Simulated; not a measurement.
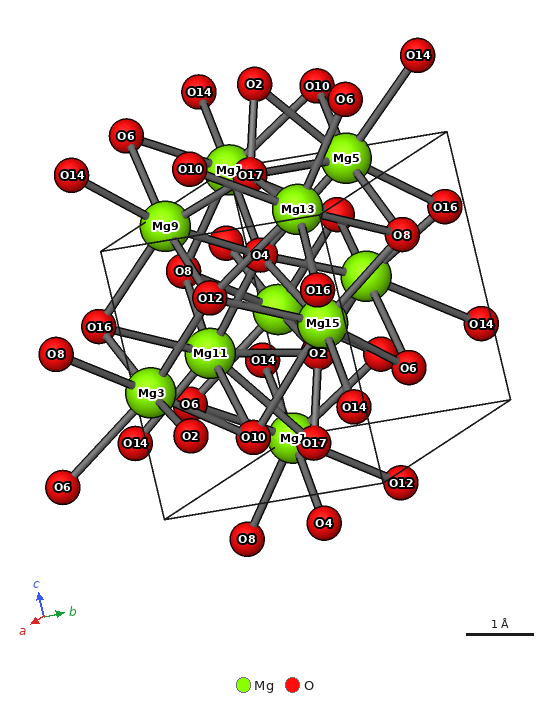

Figure 1. The input geometry (ball-and-stick view of the cell of the calculation, seen slightly off an axis; bonded neighbours outside the cell are drawn too; atoms are numbered from 1 in the order of the input).

**Mg$_{8}$O$_{9}$: molecular dynamics (part 1 of 5)**

System: Mg$_{8}$O$_{9}$ (defect cell, 17 atoms in the cell).
Method: DFT PBE, scalar-relativistic, plane waves, PAW, PAW set soft_1, spin-polarised.

The structure derives from an entry of the Crystallography Open Database. It belongs to a series of runs on one base structure; here: dynamics from the last frame of the run before. Figures and captions count atoms from 1; the log counts them from 0 in places.

**The input**
```yaml
crystal:
  lattice:
    - [0.0, 3.899, 3.899]
    - [3.899, 0.0, 3.899]
    - [3.899, 3.899, 0.0]
  atoms:
    - { symbol: Mg, position: [0.05299979, 0.03815372, 0.00456541] }
    - { symbol: O, position: [0.18424523, 0.32344785, 0.32575802] }
    - { symbol: Mg, position: [0.00871581, 0.0778726, 0.46506025] }
    - { symbol: O, position: [0.33319854, 0.26742832, 0.74325527] }
    - { symbol: Mg, position: [0.0511525, 0.56240961, -0.02383794] }
    - { symbol: O, position: [0.317735, 0.79231591, 0.24704429] }
    - { symbol: Mg, position: [0.06215216, 0.53419174, 0.5433932] }
    - { symbol: O, position: [0.26343164, 0.86700953, 0.71611444] }
    - { symbol: Mg, position: [0.58966606, 0.0445635, -0.03971021] }
    - { symbol: O, position: [0.79357374, 0.34349939, 0.19568077] }
    - { symbol: Mg, position: [0.52832252, 0.06990634, 0.46388756] }
    - { symbol: O, position: [0.81261674, 0.30991108, 0.72631396] }
    - { symbol: Mg, position: [0.55800831, 0.6236401, -0.06536943] }
    - { symbol: O, position: [0.79367144, 0.81759896, 0.24483714] }
    - { symbol: Mg, position: [0.52826063, 0.59530285, 0.5045957] }
    - { symbol: O, position: [0.84115466, 0.81025204, 0.69667344] }
    - { symbol: O, position: [0.4153373, 0.3577949, 0.05543097], spin: 1.0 }
magnetization:
  spin_polarized: true
basis:
  ecutwfc: 420.0
kpoints:
  mp_grid: { grid: [2, 2, 2] }
hamiltonian:
  xc: pbe
  pseudopotentials: { kind: paw, paw: { folder: soft_1 } }
scf:
  occupations: { method: fermi_dirac, width: 0.05 }
  lower_state_search: "off"
md:
  timestep: 1
  n_steps: 130
  ensemble: nvt_langevin
  temperature: 2100.0
  initial_velocities: maxwell_boltzmann
  seed: 564695
  friction: 0.02
```

Command:
```bash
dft run input.yaml --threads 1 --pin off --max-ram 3072MiB --backend cpu --events-out ev --progress --plain --runs-dir out
```

**Log**
```
Warning: md: disabling space-group detection — thermal motion breaks the input geometry's symmetry, so no spatial operation reduces the k-mesh or symmetrises the density; time reversal is kept, so that k and −k are solved as one point where they differ and the mesh holds both, and exact exchange and, on two spinor components, a DFT+U term hold to it where the run has them: on two components no moment then forms, and a state that bears one, which a typed moment (crystal.atoms[].spin; refused beside efield: under a hybrid functional) reaches, can lie lower, under hf by electronvolts; crystal.symmetry.detect: false (a key that needs symmetry detection or time reversal refuses this as the deck is read) with time_reversal: false beside it drops time reversal too
Engine: dft, x86_64-unknown-linux-gnu
Pseudopotentials: kind: paw
Pseudopotential: Mg, paw, valence charge 10, recommended cutoff 420 eV (normal), [file]
Pseudopotential: O, paw, valence charge 6, recommended cutoff 420 eV (normal), [file]
Functional definition: PBE
  parameter kappa = 0.804
  parameter beta = 0.06672455060314922
  exchange = pbe_x(kappa = kappa, mu = beta*pi^2/3)
  correlation = pbe_c(beta = beta)
Crystal: 17 atoms, lattice volume = 118.547 Å³
Basis set: ecut = 420 eV, 2277 PW (Γ), exchange–correlation on 80×80×80 points (8 copies of the dense FFT grid, shifted against one another)
Bands: 85, of which v1, the nominal top of the filled ones, is band 67 counted from 1 (66 counted from 0)
Symmetry: 1 space group operations
k-points: 8
Non-local potential: Mg, projectors of the file, l = 0: 3, l = 1: 2, l = 2: 1
Non-local potential: O, projectors of the file, l = 0: 2, l = 1: 2, l = 2: 1
PAW form: soft (Blöchl's): semilocal exchange-correlation on the pseudo side does not see the compensation charge
PAW one-centre angular grid: Mg, 110 points (default); XC on 64 Gauss nodes
PAW one-centre angular grid: O, 110 points (default); XC on 64 Gauss nodes
Initial density: superposition of atomic densities (chi_scale 0.1, normalization cell, long waves kept (reshape's long-wave potential 0.06 eV rms))
Starting moments: Σ|m| = 1 μB on 1 of 17 sites
Initial wavefunctions: pseudopotential atomic-orbital guess
Functional: x = pbe(κ = 0.804, μ = 0.2195149727645171), c = pbe(β = 0.06672455060314922)
SCF iter   1: F=—  HF=-20503.443161 eV  |F-HF|=—  |Δ(HF+E_count)|=         —  Δρ=6.49e-2 (↑6.49e-2 ↓6.12e-2)  dr2=1.11e1  dr2_m=6.91e-1  M=0.000 μB ∫|m|=0.200 μB  β_m=0.30  ethr=3.10e-3  ⟨swp⟩=6.0  Hψ=5761  notcnv=0  defer=34
preconditioner: auto → Resta (q_TF=auto, 2.785 Å⁻¹)  ε∞=3.4  [insulator: Δε(μ)=3.819 eV  Ē_g=18.586 eV  σ=0.050 eV  W_gap=1.00  n_scr=50 (ndim 8)  ℏωp=28.5 eV  f_vac=0.000  D(μ)=0.00/eV (n_scr^D=0)  ε∞_Penn≈3.4]
spin=Collinear: Resta preconditioning applied to the charge; magnetization (m = ρ↑ − ρ↓) channel mixes plain (no charge-response kernel on spin).
SCF iter   2: F=—  HF=-20501.706099 eV  |F-HF|=—  |Δ(HF+E_count)|=    1.74e0  Δρ=4.28e-2 (↑4.28e-2 ↓4.19e-2)  dr2=4.64e0  dr2_m=3.78e-1  M=0.000 μB ∫|m|=0.153 μB  β_m=0.30  ethr=3.10e-3  ⟨swp⟩=3.4  Hψ=2364  notcnv=0  defer=182
SCF iter   3: F=—  HF=-20501.030992 eV  |F-HF|=—  |Δ(HF+E_count)|=   6.75e-1  Δρ=2.09e-2 (↑1.79e-2 ↓2.09e-2)  dr2=4.52e-1  dr2_m=2.04e-1  M=0.000 μB ∫|m|=0.119 μB  β_m=0.30  ethr=3.10e-3  ⟨swp⟩=3.1  Hψ=2399  notcnv=0  defer=181
SCF iter   4: F=—  HF=-20501.113655 eV  |F-HF|=—  |Δ(HF+E_count)|=   8.27e-2  Δρ=1.10e-2 (↑1.07e-2 ↓1.10e-2)  dr2=3.62e-2  dr2_m=1.11e-1  M=0.000 μB ∫|m|=0.092 μB  β_m=0.30  ethr=3.38e-4  ⟨swp⟩=2.8  Hψ=2254  notcnv=0  defer=180
SCF iter   5: F=—  HF=-20501.130450 eV  |F-HF|=—  |Δ(HF+E_count)|=   1.68e-2  Δρ=8.00e-3 (↑8.00e-3 ↓7.80e-3)  dr2=1.44e-2  dr2_m=6.15e-2  M=0.000 μB ∫|m|=0.072 μB  β_m=0.30  ethr=2.70e-5  ⟨swp⟩=2.0  Hψ=2117  notcnv=0  defer=180
SCF iter   6: F=—  HF=-20501.141748 eV  |F-HF|=—  |Δ(HF+E_count)|=   1.13e-2  Δρ=5.77e-3 (↑5.77e-3 ↓5.54e-3)  dr2=8.26e-4  dr2_m=3.43e-2  M=0.000 μB ∫|m|=0.057 μB  β_m=0.30  ethr=1.08e-5  ⟨swp⟩=2.0  Hψ=2360  notcnv=0  defer=180
SCF iter   7: F=—  HF=-20501.148126 eV  |F-HF|=—  |Δ(HF+E_count)|=   6.38e-3  Δρ=4.24e-3 (↑4.19e-3 ↓4.24e-3)  dr2=1.60e-4  dr2_m=1.93e-2  M=0.000 μB ∫|m|=0.045 μB  β_m=0.30  ethr=6.17e-7  ⟨swp⟩=2.1  Hψ=2276  notcnv=0  defer=180
Mixer restart at iter 7: flushing history
spin-set hold released at iteration 7 (site moments contracting): the magnetisation degrees of freedom join the quasi-Newton model from the next iteration; the mixer history was flushed
SCF iter   8: F=—  HF=-20501.151473 eV  |F-HF|=—  |Δ(HF+E_count)|=   3.35e-3  Δρ=3.19e-3 (↑3.16e-3 ↓3.19e-3)  dr2=8.66e-5  dr2_m=1.09e-2  M=0.000 μB ∫|m|=0.035 μB  β_m=0.65  ethr=1.19e-7  ⟨swp⟩=3.4  Hψ=2813  notcnv=0  defer=180
SCF iter   9: F=—  HF=-20501.155909 eV  |F-HF|=—  |Δ(HF+E_count)|=   4.44e-3  Δρ=2.46e-4 (↑2.32e-4 ↓2.46e-4)  dr2=2.23e-6  dr2_m=6.13e-5  M=0.000 μB ∫|m|=0.005 μB  β_m=0.82  ethr=6.46e-8  ⟨swp⟩=3.0  Hψ=2933  notcnv=0  defer=180
SCF iter  10: F=—  HF=-20501.155914 eV  |F-HF|=—  |Δ(HF+E_count)|=   5.31e-6  Δρ=7.65e-5 (↑7.65e-5 ↓5.69e-5)  dr2=1.13e-6  dr2_m=4.56e-6  M=0.000 μB ∫|m|=0.001 μB  β_m=0.91  ethr=1.67e-9  ⟨swp⟩=3.0  Hψ=2671  notcnv=0  defer=180
SCF iter  11: F=—  HF=-20501.155918 eV  |F-HF|=—  |Δ(HF+E_count)|=   3.60e-6  Δρ=2.76e-5 (↑2.16e-5 ↓2.76e-5)  dr2=1.77e-6  dr2_m=3.83e-8  M=0.000 μB ∫|m|=0.000 μB  β_m=0.73  ethr=8.43e-10  ⟨swp⟩=3.0  Hψ=2672  notcnv=0  defer=180
iter 12 did not close the SCF: its close was put off for a magnetic moment that had not settled (scf_convergence_deferred on its scf_iter line)
SCF iter  12: F=-20501.155917 eV  HF=-20501.155917 eV  |F-HF|=3.76e-9  |Δ(HF+E_count)|=   4.66e-7  Δρ=4.80e-6 (↑4.80e-6 ↓3.93e-6)  dr2=1.90e-8  dr2_m=1.45e-8  M=0.000 μB ∫|m|=0.000 μB  β_m=0.79  ethr=7.46e-11  ⟨swp⟩=3.0  Hψ=4731  notcnv=0
iter 13 did not close the SCF: its close was put off for a magnetic moment that had not settled (scf_convergence_deferred on its scf_iter line)
SCF iter  13: F=-20501.155917 eV  HF=-20501.155917 eV  |F-HF|=3.42e-9  |Δ(HF+E_count)|=   1.00e-8  Δρ=1.86e-6 (↑1.70e-6 ↓1.86e-6)  dr2=5.48e-9  dr2_m=1.61e-9  M=0.000 μB ∫|m|=0.000 μB  β_m=0.76  ethr=1.42e-11  ⟨swp⟩=2.0  Hψ=3993  notcnv=0
SCF iter  14: F=-20501.155917 eV  HF=-20501.155917 eV  |F-HF|=3.64e-11  |Δ(HF+E_count)|=  5.82e-11  Δρ=2.96e-7 (↑2.96e-7 ↓1.80e-7)  dr2=9.49e-11  dr2_m=3.02e-11  M=0.000 μB ∫|m|=0.000 μB  ethr=4.09e-12  ⟨swp⟩=1.8  Hψ=3176  notcnv=0
WARN: the starting moments were not kept: the SCF closed with an absolute magnetisation of 3.2e-6 μB, where they sum to 1 μB in size (1 site). That is at most 0.1 of that sum. Measured as dr2_m measures the in/out step, that magnetisation stands 2.6e-12 eV from none, at or under the dr2_threshold of 1.0e-7 eV: it is no larger than a step whose dr2_m would equal this threshold. The system may hold no moment; this SCF shows only that its start led to no more than that. To try another start: raise the starting moments (crystal.atoms[].spin, magnetization.per_species, magnetization.initial_magnetization, or on a non-collinear deck that types none of these the spinor_matrix: blocks that start its atoms; where the total moment is fixed, keep their sum and leave initial_magnetization as it is; typed ones take the place of any that the run laid by itself, positive ones on a crystal's lanthanoids without a Hubbard term where scf.initial_density.shell_occupations: [] is typed) or, if the notice of its spin-set hold's release reads "site moments contracting" or "site moments show no strong build", lengthen the hold (scf.mixing.spin_hold: { on: { confirm: 4 } }). Each may lead to a state that holds a moment. A second SCF, from the converged charge density, with the starting moments and any scf.initial_density.shell_occupations laid on it anew, would have followed, and was not run: the deck does not ask for one (magnetization.retry_lost_moments is false, the default). To let it run, set magnetization.retry_lost_moments: true and run the deck again, where that key's refused combinations let it; where memory then withholds it, that run's warning says so.
SCF 1 converged in 14 iterations: F = -20501.155917 eV  dr2 = 9.49e-11
  greatest PAW one-centre occupation: 1.001 electrons in one spin orbital (limit 2), on the Mg atom at site 2 (counted from 0), in its partial waves of l = 1
md step     0: t =     0.00 fs  T =  1976.5 K  F+E_penalty+E_count = -20501.15591705 eV  E_kin = 4.343136 eV  (14 SCF iters)
Initial density: handed on by an earlier stage of this run
Starting moments: Σ|m| = 1 μB on 1 of 17 sites; this step starts from the density that it was given
Initial wavefunctions: those handed on with the density
iter 1 solved again at ethr=1.75e-5 eV; its pass at ethr=3.10e-3 eV (dr2=2.34e-2 eV) is discarded
SCF iter   1: F=—  HF=-20501.016758 eV  |F-HF|=—  |Δ(HF+E_count)|=         —  Δρ=3.54e-3 (↑3.28e-3 ↓3.54e-3)  dr2=2.32e-2  dr2_m=8.64e-4  M=0.000 μB ∫|m|=0.006 μB  β_m=0.30  ethr=1.75e-5  ⟨swp⟩=2.4  Hψ=5104  notcnv=0
preconditioner: auto → Resta (q_TF=auto, 2.785 Å⁻¹)  ε∞=3.4  [insulator: Δε(μ)=5.538 eV  Ē_g=18.599 eV  σ=0.050 eV  W_gap=1.00  n_scr=50 (ndim 8)  ℏωp=28.5 eV  f_vac=0.000  D(μ)=0.00/eV (n_scr^D=0)  ε∞_Penn≈3.4]
spin=Collinear: Resta preconditioning applied to the charge; magnetization (m = ρ↑ − ρ↓) channel mixes plain (no charge-response kernel on spin).
SCF iter   2: F=—  HF=-20501.013481 eV  |F-HF|=—  |Δ(HF+E_count)|=   3.28e-3  Δρ=2.38e-3 (↑2.18e-3 ↓2.38e-3)  dr2=9.87e-3  dr2_m=4.76e-4  M=0.000 μB ∫|m|=0.004 μB  β_m=0.56  ethr=1.73e-5  ⟨swp⟩=1.9  Hψ=1375  notcnv=0
SCF iter   3: F=—  HF=-20501.011651 eV  |F-HF|=—  |Δ(HF+E_count)|=   1.83e-3  Δρ=4.85e-4 (↑4.62e-4 ↓4.85e-4)  dr2=5.49e-4  dr2_m=2.90e-5  M=0.000 μB ∫|m|=0.001 μB  β_m=0.59  ethr=7.36e-6  ⟨swp⟩=2.0  Hψ=1920  notcnv=0
SCF iter   4: F=—  HF=-20501.011611 eV  |F-HF|=—  |Δ(HF+E_count)|=   4.06e-5  Δρ=1.18e-4 (↑1.18e-4 ↓1.10e-4)  dr2=3.01e-5  dr2_m=1.05e-6  M=0.000 μB ∫|m|=0.000 μB  β_m=0.67  ethr=4.10e-7  ⟨swp⟩=2.0  Hψ=2060  notcnv=0
SCF iter   5: F=—  HF=-20501.011612 eV  |F-HF|=—  |Δ(HF+E_count)|=   1.71e-6  Δρ=3.74e-5 (↑3.74e-5 ↓3.71e-5)  dr2=3.41e-6  dr2_m=2.42e-8  M=0.000 μB ∫|m|=0.000 μB  β_m=0.74  ethr=2.24e-8  ⟨swp⟩=2.0  Hψ=2066  notcnv=0
[...]
the starting moments were not kept: the SCF closed with an absolute magnetisation of 1.1e-6 μB, where they sum to 1 μB in size (1 site). That is at most 0.1 of that sum. Measured as dr2_m measures the in/out step, that magnetisation stands 9.7e-13 eV from none, at or under the dr2_threshold of 1.0e-7 eV: it is no larger than a step whose dr2_m would equal this threshold.
  greatest PAW one-centre occupation: 1.001 electrons in one spin orbital (limit 2), on the Mg atom at site 6 (counted from 0), in its partial waves of l = 1
md step     1: t =     1.00 fs  T =  1930.1 K  F+E_penalty+E_count = -20501.01161289 eV  E_kin = 4.241176 eV  (8 SCF iters)
[... from here on the SCF iterations and repeated set-up lines of each step are left out, up to the last step ...]
md step     2: t =     2.00 fs  T =  1775.6 K  F+E_penalty+E_count = -20500.77945261 eV  E_kin = 3.901762 eV  (8 SCF iters)
md step     3: t =     3.00 fs  T =  1768.2 K  F+E_penalty+E_count = -20500.49183167 eV  E_kin = 3.885476 eV  (8 SCF iters)
md step     4: t =     4.00 fs  T =  1566.4 K  F+E_penalty+E_count = -20500.14883122 eV  E_kin = 3.441963 eV  (8 SCF iters)
md step     5: t =     5.00 fs  T =  1321.0 K  F+E_penalty+E_count = -20499.76946089 eV  E_kin = 2.902887 eV  (8 SCF iters)
md step     6: t =     6.00 fs  T =  1222.9 K  F+E_penalty+E_count = -20499.40209076 eV  E_kin = 2.687211 eV  (8 SCF iters)
md step     7: t =     7.00 fs  T =  1081.2 K  F+E_penalty+E_count = -20499.06831368 eV  E_kin = 2.375850 eV  (7 SCF iters)
md step     8: t =     8.00 fs  T =   843.1 K  F+E_penalty+E_count = -20498.82688301 eV  E_kin = 1.852704 eV  (7 SCF iters)
md step     9: t =     9.00 fs  T =   869.4 K  F+E_penalty+E_count = -20498.71356696 eV  E_kin = 1.910415 eV  (7 SCF iters)
md step    10: t =    10.00 fs  T =   912.5 K  F+E_penalty+E_count = -20498.71303426 eV  E_kin = 2.005113 eV  (6 SCF iters)
md step    11: t =    11.00 fs  T =  1057.2 K  F+E_penalty+E_count = -20498.83389064 eV  E_kin = 2.323040 eV  (6 SCF iters)
md step    12: t =    12.00 fs  T =  1189.7 K  F+E_penalty+E_count = -20499.08079465 eV  E_kin = 2.614320 eV  (7 SCF iters)
md step    13: t =    13.00 fs  T =  1309.0 K  F+E_penalty+E_count = -20499.38645695 eV  E_kin = 2.876445 eV  (7 SCF iters)
md step    14: t =    14.00 fs  T =  1639.6 K  F+E_penalty+E_count = -20499.73313853 eV  E_kin = 3.602878 eV  (7 SCF iters)
md step    15: t =    15.00 fs  T =  1939.0 K  F+E_penalty+E_count = -20500.14765673 eV  E_kin = 4.260880 eV  (7 SCF iters)
md step    16: t =    16.00 fs  T =  2094.5 K  F+E_penalty+E_count = -20500.57603956 eV  E_kin = 4.602394 eV  (7 SCF iters)
md step    17: t =    17.00 fs  T =  2488.9 K  F+E_penalty+E_count = -20500.94717057 eV  E_kin = 5.469130 eV  (7 SCF iters)
md step    18: t =    18.00 fs  T =  2466.5 K  F+E_penalty+E_count = -20501.20924825 eV  E_kin = 5.419955 eV  (8 SCF iters)
md step    19: t =    19.00 fs  T =  2210.8 K  F+E_penalty+E_count = -20501.36035407 eV  E_kin = 4.858009 eV  (8 SCF iters)
md step    20: t =    20.00 fs  T =  2367.3 K  F+E_penalty+E_count = -20501.43665292 eV  E_kin = 5.201891 eV  (8 SCF iters)
md step    21: t =    21.00 fs  T =  2426.7 K  F+E_penalty+E_count = -20501.44578729 eV  E_kin = 5.332484 eV  (8 SCF iters)
md step    22: t =    22.00 fs  T =  2390.9 K  F+E_penalty+E_count = -20501.39871959 eV  E_kin = 5.253767 eV  (8 SCF iters)
md step    23: t =    23.00 fs  T =  2436.8 K  F+E_penalty+E_count = -20501.30220303 eV  E_kin = 5.354616 eV  (7 SCF iters)
md step    24: t =    24.00 fs  T =  2458.9 K  F+E_penalty+E_count = -20501.14299708 eV  E_kin = 5.403203 eV  (7 SCF iters)
md step    25: t =    25.00 fs  T =  2278.3 K  F+E_penalty+E_count = -20500.90479228 eV  E_kin = 5.006372 eV  (7 SCF iters)
md step    26: t =    26.00 fs  T =  2094.0 K  F+E_penalty+E_count = -20500.62859428 eV  E_kin = 4.601403 eV  (7 SCF iters)
md step    27: t =    27.00 fs  T =  2147.0 K  F+E_penalty+E_count = -20500.37543065 eV  E_kin = 4.717820 eV  (7 SCF iters)
```

Timing: the PBE dynamics run behind this (17 atoms in its input) took 19 min of wall time on one thread of Intel Xeon Platinum 8259CL (Skylake/Cascade Lake), with a peak memory of 0.53 GiB. The host was shared with other jobs. The program was a development build.
